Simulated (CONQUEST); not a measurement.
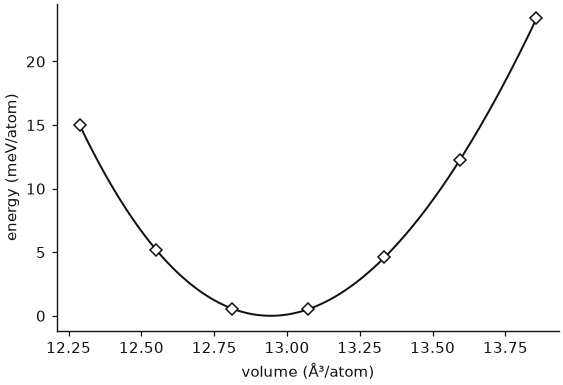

The figure shows the energy against volume for HfBe₂, space group P6/mmm (No. 191).

Cell as given: a = 3.170 Å, b = 3.780 Å, c = 6.546 Å, α = 90.00°, β = 90.00°, γ = 90.00°; 6 atoms.

Calculation (CONQUEST 1.3): DFT in numerical atomic orbitals with pseudopotentials, no spin polarisation; energies at scaled volumes of the given cell, shape and fractions fixed, counted from the fit's minimum, third-order Birch-Murnaghan fit. Level: PBEsol.

```csv
setting,value
k mesh,8×7×4
occupations,Fermi–Dirac
smearing width,0.05 eV
potentials,PseudoDojo NC PBEsol
program settings,"basis DZP, grid points 32,36,64"
```

The numbers behind the figure:

```tsv
volume (Å³/atom)	energy (meV/atom)
12.29	15.02
12.55	5.20
12.81	0.55
13.07	0.56
13.33	4.60
13.59	12.22
13.86	23.38
```

Keep in mind: shape and atomic fractions are frozen while scaling, which makes layered, chain and framework solids too stiff.

Cost: the PBEsol equation of state behind this took 16 min of wall time on one thread of AMD EPYC 7R43 (Zen 3). The host was shared with other jobs.
